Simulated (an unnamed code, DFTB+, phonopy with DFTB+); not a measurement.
# Sr3AsN (Pm-3m): cheap methods against DFT phonons

Wanted: phonons of Sr3AsN (Pm-3m) from tight binding beside DFT, with their cost.

Calculated with the unnamed code; DFT LDA, scalar-relativistic, plane waves, PAW (first level).

### 1. Set-up

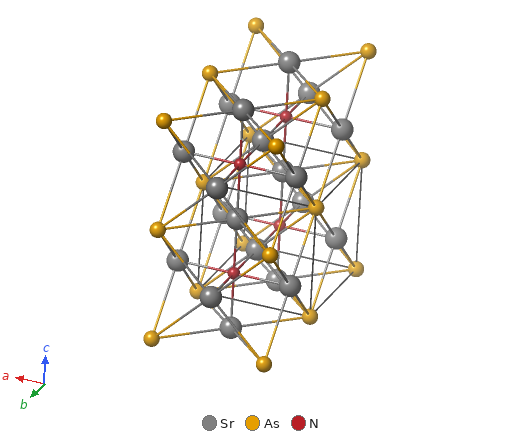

Start, viewed from a free direction; strontium grey, arsenic orange, nitrogen red. 1×2×2 cells are drawn. Some periodic images of atoms are drawn too.

### 2. A probe with smearing

A cheap run with smearing and empty bands tells whether the crystal has a gap, which sets the smearing width and the k meshes later on.

input.yaml

```yaml
crystal:
  lattice:
    - [5.09566939, 0.0, 0.0]
    - [0.0, 5.09566939, 0.0]
    - [0.0, 0.0, 5.09566939]
  atoms:
    - { symbol: Sr, position: [0.0, 0.5, 0.5] }
    - { symbol: Sr, position: [0.5, 0.0, 0.5] }
    - { symbol: Sr, position: [0.5, 0.5, 0.0] }
    - { symbol: As, position: [0.0, 0.0, 0.0] }
    - { symbol: "N", position: [0.5, 0.5, 0.5] }
kpoints:
  mp_grid: { grid: [4, 4, 4] }
hamiltonian:
  xc: lda
scf:
  occupations: { method: gaussian, width: 0.1 }
output:
  forces: true
  stress: true
  eigenvalues: true
```

The run is started by

```
$ dft run input.yaml --threads 2 --pin off --max-ram 5120MiB --backend cpu --events-out ev --progress --plain --runs-dir out
```

Numbers of over 12 decimals in the logs are rounded to 6 here.

What it wrote:

```text
Engine: dft, x86_64-unknown-linux-gnu
Pseudopotentials: kind: paw
Pseudopotential: Sr, paw, valence charge 10, recommended cutoff 420 eV (normal), Sr.paw
Pseudopotential: As, paw, valence charge 15, recommended cutoff 420 eV (normal), As.paw
Pseudopotential: N, paw, valence charge 5, recommended cutoff 420 eV (normal), N.paw
Functional definition: SPW92
  exchange = slater_x
  correlation = pw_c
Crystal: 5 atoms, lattice volume = 132.313 Å³
Basis set: ecut = 420 eV, 2553 PW (Γ)
Bands: 30, of which v1, the nominal top of the filled ones, is band 25 counted from 1 (24 counted from 0)
Symmetry: 48 space group operations
Space group: Pm-3m (ITA 221), of the structure as read, at distance tolerance 5.1e-5 Å
k-points: 10 of 64
Non-local potential: Sr, projectors of the file, l = 0: 3, l = 1: 2, l = 2: 2
Non-local potential: As, projectors of the file, l = 0: 2, l = 1: 2, l = 2: 3, l = 3: 1
[...]
--- Forces (eV/Å), atoms counted from 1 ---
  atom   1  Sr     0.00000000     0.00000000    -0.00000000
  atom   2  Sr     0.00000000    -0.00000000    -0.00000000
  atom   3  Sr     0.00000000     0.00000000     0.00000000
  atom   4  As    -0.00000000     0.00000000    -0.00000000
  atom   5  N      0.00000000    -0.00000000     0.00000000
  max |Σ_I F_I| component: 2.44e-29 eV/Å
--- Stress (GPa, compression-positive) ---
       -3.303065       0.000000       0.000000
        0.000000      -3.303065       0.000000
        0.000000       0.000000      -3.303065
  P = ⅓ Tr σ = -3.3031 GPa (-33.031 kbar)
--- Band table (eV; the first three rows and the last of 10) ---
  k-point 0: bands = [... 21 lower, 7.1734, 8.0213, 8.0213, 8.0213, 8.3609, 8.4495, 8.4495, 9.3866, ... 1 higher]
  k-point 1: bands = [... 21 lower, 7.0003, 7.0003, 7.6510, 7.6510, 8.9634, 8.9664, 9.6176, 10.2694, ... 1 higher]
  k-point 2: bands = [... 21 lower, 6.8289, 6.8289, 7.4708, 7.4708, 9.7645, 9.7705, 9.9726, 11.0458, ... 1 higher]
  k-point 9: bands = [... 21 lower, 5.5146, 6.6493, 6.6493, 6.6493, 10.0941, 10.0941, 10.0941, 10.7541, ... 1 higher]
[key lines of the parts left out:]
SCF converged after 7 iterations
Free energy (F): -15485.332874 eV
Fermi energy:    8.204838 eV
```

Elapsed: 2 s, on 2 threads of Intel Xeon Platinum 8488C (Sapphire Rapids), shared host; peak memory 0.42 GiB; 2.8 s of CPU time.

Worked out from the results:

- pressure: -3.303 GPa
- volume per atom: 26.46 Å³
- gap on the k-mesh: 0.3396 eV

A gap of 0.34 eV opens on this mesh, so the crystal is taken as an insulator; the start stands at -3.3 GPa.

### 3. Relaxation

Harmonic phonons need atoms free of forces, and the cell at zero pressure is wanted, so the reference level first brings cell and atoms to rest.

input.yaml, the sections that differ from step 2:

```yaml
kpoints:
  mp_grid: { grid: [6, 6, 6] }
scf:
  occupations: { method: gaussian, width: 0.02 }
relax:
  adjacent_minimum: "off"
  f_tol: 0.005
  max_steps: 80
  cell: { stress_tol: 0.05 }
# crystal, hamiltonian, output: as in step 2
```

What it wrote:

```text
[...]
Crystal: 5 atoms, lattice volume = 132.313 Å³
Basis set: ecut = 420 eV, 2553 PW (Γ)
Bands: 30, of which v1, the nominal top of the filled ones, is band 25 counted from 1 (24 counted from 0)
Symmetry: 48 space group operations
[...]
k-points: 20 of 216
[...]
SCF iter   1: F=—  HF=-15485.362810 eV  |F-HF|=—  |Δ(HF+E_count)|=         —  Δρ=7.08e-3  dr2=7.02e-2  ethr=1.77e-3  ⟨swp⟩=9.8  Hψ=3220  notcnv=0
[...]
SCF iter   7: F=-15485.349162 eV  HF=-15485.349162 eV  |F-HF|=2.67e-8  |Δ(HF+E_count)|=   3.60e-8  Δρ=5.61e-6  dr2=6.29e-8  ethr=2.00e-10  ⟨swp⟩=10.7  Hψ=3063  notcnv=0
SCF 1 converged in 7 iterations: F = -15485.349162 eV  dr2 = 6.29e-8
[...]
relax step   1: F+E_penalty+E_count = -15485.34916154 eV  Δ(F+E_penalty+E_count) = +0.000e0 eV  max|allowed force component| = 1.813e-29 eV/Å  Δτ_max = 0.0000 Å  P = -3.313 GPa  Ω = 132.313 Å³  (7 SCF iters, dr2 threshold 1.00e-7 eV, accepted)
[...]
relax step   2: F+E_penalty+E_count = -15485.41135230 eV  Δ(F+E_penalty+E_count) = -6.219e-2 eV  max|allowed force component| = 3.223e-30 eV/Å  Δτ_max = 0.0000 Å  P = +2.593 GPa  Ω = 118.825 Å³  energy of the carried Pulay correction = +8.884e-3 eV  (7 SCF iters, dr2 threshold 5.00e-7 eV, accepted)
[...]
relax step   4: F+E_penalty+E_count = -15485.44715032 eV  Δ(F+E_penalty+E_count) = -7.528e-4 eV  max|allowed force component| = 1.893e-29 eV/Å  Δτ_max = 0.0000 Å  P = -0.016 GPa  Ω = 123.887 Å³  energy of the carried Pulay correction = +5.440e-3 eV  (5 SCF iters, dr2 threshold 1.52e-7 eV, accepted)
[...]
relax step   6: F+E_penalty+E_count = -15485.44296695 eV  Δ(F+E_penalty+E_count) = -1.180e-4 eV  max|allowed force component| = 1.785e-29 eV/Å  Δτ_max = 0.0000 Å  P = -0.002 GPa  Ω = 123.754 Å³  energy of the carried Pulay correction = +9.077e-5 eV  (5 SCF iters, dr2 threshold 1.01e-8 eV, accepted)
[...]
relax step   7: F+E_penalty+E_count = -15485.44283165 eV  Δ(F+E_penalty+E_count) = +1.353e-4 eV  max|allowed force component| = 1.094e-29 eV/Å  Δτ_max = 0.0000 Å  P = -0.003 GPa  Ω = 123.754 Å³  stress off target by 2.53e-3 GPa  SCF on the basis re-selected at this cell (its energy is not comparable with the rows above)  (5 SCF iters)
[...]
SCF converged after 5 iterations
Free energy (F): -15485.442832 eV
[...]
Internal energy: -15485.442832 eV  (E = F + TS)
E sigma→0 (E₀):  -15485.442832 eV
Fermi energy:    8.961333 eV
[...]
--- Stress (GPa, compression-positive) ---
       -0.002535       0.000000       0.000000
        0.000000      -0.002535      -0.000000
        0.000000      -0.000000      -0.002535
  P = ⅓ Tr σ = -0.0025 GPa (-0.025 kbar)
--- Band table (eV; the first three rows and the last of 20) ---
  k-point 0: bands = [... 21 lower, 7.9117, 8.8217, 8.8217, 8.8217, 9.1004, 9.1004, 9.3693, 10.0439, ... 1 higher]
  k-point 1: bands = [... 21 lower, 7.7892, 8.1490, 8.5838, 8.5838, 9.3552, 9.4821, 10.1571, 10.4609, ... 1 higher]
  k-point 2: bands = [... 21 lower, 7.5602, 7.5602, 8.3536, 8.3536, 10.0153, 10.1536, 10.4510, 11.7443, ... 1 higher]
  k-point 19: bands = [... 21 lower, 6.1033, 7.3396, 7.3396, 7.3396, 10.8883, 10.8883, 10.8883, 11.6552, ... 1 higher]
--- Relaxed structure (5 steps of the walk, 5 accepted, 2 SCFs on fresh bases) ---
  F+E_penalty+E_count = -15485.44283165 eV   max|allowed force component| = 1.094e-29 eV/Å   (the final SCF, on the basis selected at the relaxed cell)
  cell:  # Å, volume = 123.7538 Å³
    - [4.983328, 0, 0]
    - [0, 4.983328, 0.0]
    - [0, 0.0, 4.983328]
  atoms:
    - { symbol: Sr, position: [0, 0.500000, 0.500000] }
    - { symbol: Sr, position: [0.500000, 0, 0.500000] }
    - { symbol: Sr, position: [0.500000, 0.500000, 0] }
    - { symbol: As, position: [0, 0, 0] }
    - { symbol: N, position: [0.500000, 0.500000, 0.500000] }
```

Run time: 12 s. Hardware: 2 threads; peak memory 0.48 GiB.

Relaxation path:

| step | energy less that of the first step (eV) | largest force component (eV/Å) | pressure (GPa) | volume (Å³) |
| --- | --- | --- | --- | --- |
| 1 | 0.0000 | 0.0000 | -3.31 | 132.31 |
| 2 | -0.0622 | 0.0000 | 2.59 | 118.83 |
| 3 | -0.0972 | 0.0000 | -0.25 | 124.39 |
| 4 | -0.0980 | 0.0000 | -0.02 | 123.89 |
| 5* | -0.0937 | 0.0000 | -0.06 | 123.89 |
| 6 | -0.0938 | 0.0000 | 0.00 | 123.75 |
| 7* | -0.0937 | 0.0000 | 0.00 | 123.75 |

Relaxation steps marked * repeat the geometry before them on a plane-wave basis chosen anew for their cell, so energy and pressure can jump there.

Forces are held to the 48 operations that the run works with; a distortion that breaks them can't arise in this run.

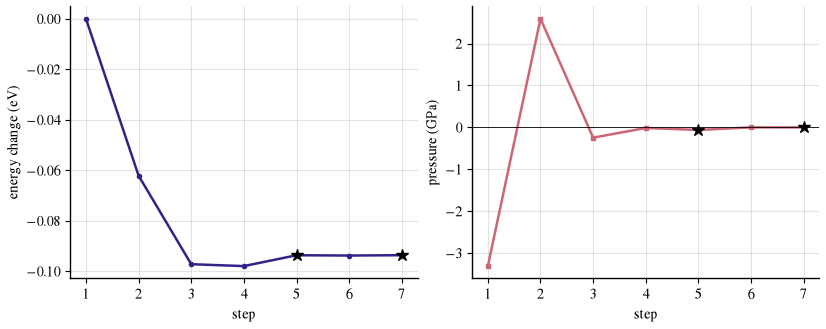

Energy and pressure along the relaxation. Stars mark steps on a basis chosen anew.

| conventional cell, symmetrised | before | after | change |
| --- | --- | --- | --- |
| a (Å) | 5.096 | 4.983 | -2.2 % |
| b (Å) | 5.096 | 4.983 | -2.2 % |
| c (Å) | 5.096 | 4.983 | -2.2 % |
| volume (Å³/atom) | 26.46 | 24.75 | -6.5 % |

The relaxed structure:

```xyz
5
Lattice="4.9833 0.0000 0.0000 0.0000 4.9833 0.0000 0.0000 0.0000 4.9833" Properties=species:S:1:pos:R:3 pbc="T T T"
Sr    0.0000    2.4917    2.4917
Sr    2.4917    0.0000    2.4917
Sr    2.4917    2.4917    0.0000
As    0.0000    0.0000    0.0000
N     2.4917    2.4917    2.4917
```

Numbers from this step:

```
pressure          : -0.002535 GPa
gap on the k-mesh : 0.2788 eV
volume per atom   : 24.75 Å³
```

### 4. Tight relaxation

Linear response wants forces and stress near zero, so the relaxation is tightened. Mesh or smearing change with it, which can move the cell a little.

input.yaml

```yaml
crystal:
  lattice:
    - [4.9833284701, 0.0, 0.0]
    - [0.0, 4.9833284701, 0.0]
    - [0.0, 0.0, 4.9833284701]
  atoms:
    - { symbol: Sr, position: [0.0, 0.5, 0.5] }
    - { symbol: Sr, position: [0.5, 0.0, 0.5] }
    - { symbol: Sr, position: [0.5, 0.5, 0.0] }
    - { symbol: As, position: [0.0, 0.0, 0.0] }
    - { symbol: "N", position: [0.5, 0.5, 0.5] }
kpoints:
  mp_grid: { grid: [6, 6, 6] }
hamiltonian:
  xc: lda
scf:
  occupations: { method: fixed }
output:
  forces: true
  stress: true
  eigenvalues: true
relax:
  adjacent_minimum: "off"
  f_tol: 0.001
  max_steps: 60
  cell: { stress_tol: 0.01 }
```

What it wrote:

```text
[...]
Crystal: 5 atoms, lattice volume = 123.754 Å³
Basis set: ecut = 420 eV, 2469 PW (Γ)
Bands: 30, of which v1, the nominal top of the filled ones, is band 25 counted from 1 (24 counted from 0)
Symmetry: 48 space group operations
[...]
k-points: 20 of 216
[...]
SCF iter   1: F=—  HF=-15485.455098 eV  |F-HF|=—  |Δ(HF+E_count)|=         —  Δρ=7.18e-3  dr2=6.71e-2  ethr=1.77e-3  ⟨swp⟩=5.5  Hψ=2387  notcnv=0  defer=43
[...]
SCF iter   7: F=-15485.442832 eV  HF=-15485.442832 eV  |F-HF|=1.29e-8  |Δ(HF+E_count)|=   1.78e-8  Δρ=6.77e-6  dr2=6.28e-8  ethr=2.00e-10  ⟨swp⟩=13.6  Hψ=3793  notcnv=0
SCF 1 converged in 7 iterations: F = -15485.442832 eV  dr2 = 6.28e-8
[...]
relax step   1: F+E_penalty+E_count = -15485.44283164 eV  Δ(F+E_penalty+E_count) = +0.000e0 eV  max|allowed force component| = 1.077e-28 eV/Å  Δτ_max = 0.0000 Å  P = -0.003 GPa  Ω = 123.754 Å³  (7 SCF iters, dr2 threshold 1.00e-7 eV, accepted)
[...]
SCF 2 converged in 7 iterations: F = -15485.442832 eV  dr2 = 5.44e-13
relax step   2: F+E_penalty+E_count = -15485.44283165 eV  Δ(F+E_penalty+E_count) = -1.425e-8 eV  max|allowed force component| = 1.026e-28 eV/Å  Δτ_max = 0.0000 Å  P = -0.003 GPa  Ω = 123.754 Å³  stress off target by 2.54e-3 GPa  SCF on the basis re-selected at this cell (its energy is not comparable with the rows above)  (7 SCF iters)
basis re-selected at this cell: Δ(F+E_penalty+E_count) = -1.425e-8 eV, ΔP = +0.000 GPa vs the last step (what re-selecting the basis moved, of the pressure what is left beyond the Pulay correction that the steps carried, after the strain that the cell walked since its last selection, with what the two solves' SCF thresholds leave and, on support functions, any second-order correction that the steps lacked; it is no m [...]
SCF converged after 7 iterations
Free energy (F): -15485.442832 eV
[...]
Internal energy: -15485.442832 eV  (E = F + TS)
E sigma→0 (E₀):  -15485.442832 eV
Fermi energy:    8.821658 eV
[...]
--- Stress (GPa, compression-positive) ---
       -0.002540       0.000000       0.000000
        0.000000      -0.002540       0.000000
        0.000000       0.000000      -0.002540
  P = ⅓ Tr σ = -0.0025 GPa (-0.025 kbar)
--- Band table (eV; the first three rows and the last of 20) ---
  k-point 0: bands = [... 21 lower, 7.9117, 8.8217, 8.8217, 8.8217, 9.1004, 9.1004, 9.3693, 10.0439, ... 1 higher]
  k-point 1: bands = [... 21 lower, 7.7892, 8.1490, 8.5838, 8.5838, 9.3552, 9.4821, 10.1571, 10.4609, ... 1 higher]
  k-point 2: bands = [... 21 lower, 7.5602, 7.5602, 8.3536, 8.3536, 10.0153, 10.1536, 10.4510, 11.7443, ... 1 higher]
  k-point 19: bands = [... 21 lower, 6.1033, 7.3396, 7.3396, 7.3396, 10.8883, 10.8883, 10.8883, 11.6552, ... 1 higher]
--- Relaxed structure (1 steps of the walk, 1 accepted, 1 SCFs on fresh bases) ---
[...]
cell:  # Å, volume = 123.7538 Å³
    - [4.9833284701, 0.0, 0.0]
    - [0.0, 4.9833284701, 0.0]
    - [0.0, 0.0, 4.9833284701]
  atoms:
    - { symbol: Sr, position: [0.0, 0.500000, 0.500000] }
    - { symbol: Sr, position: [0.500000, 0.0, 0.500000] }
    - { symbol: Sr, position: [0.500000, 0.500000, 0.0] }
    - { symbol: As, position: [0.0, 0.0, 0.0] }
    - { symbol: N, position: [0.500000, 0.500000, 0.500000] }
```

Elapsed: 4.3 s, on 2 threads; peak memory 0.43 GiB; 7.3 s of CPU time.

Little changed from the start: no atom moved by 0.005 Å and no cell edge by 0.1 %.

Worked out from the results:

```yaml
pressure: -0.002540 GPa
```

The pressure is down to 0.003 GPa, small enough for phonons.

[end of part 1 of 4]

[Host names and launcher messages were left out of these logs when they were recorded.]

[Logs are printed without paths, hosts, clocks, repeated set-up lines and the standing remarks that a program may print on its own settings, such as how far it seeks lower states.]

[Hosts, paths, dates, database ids (printed as entryN), source tags and the programs' standing remarks are cut or masked in the printed files.]
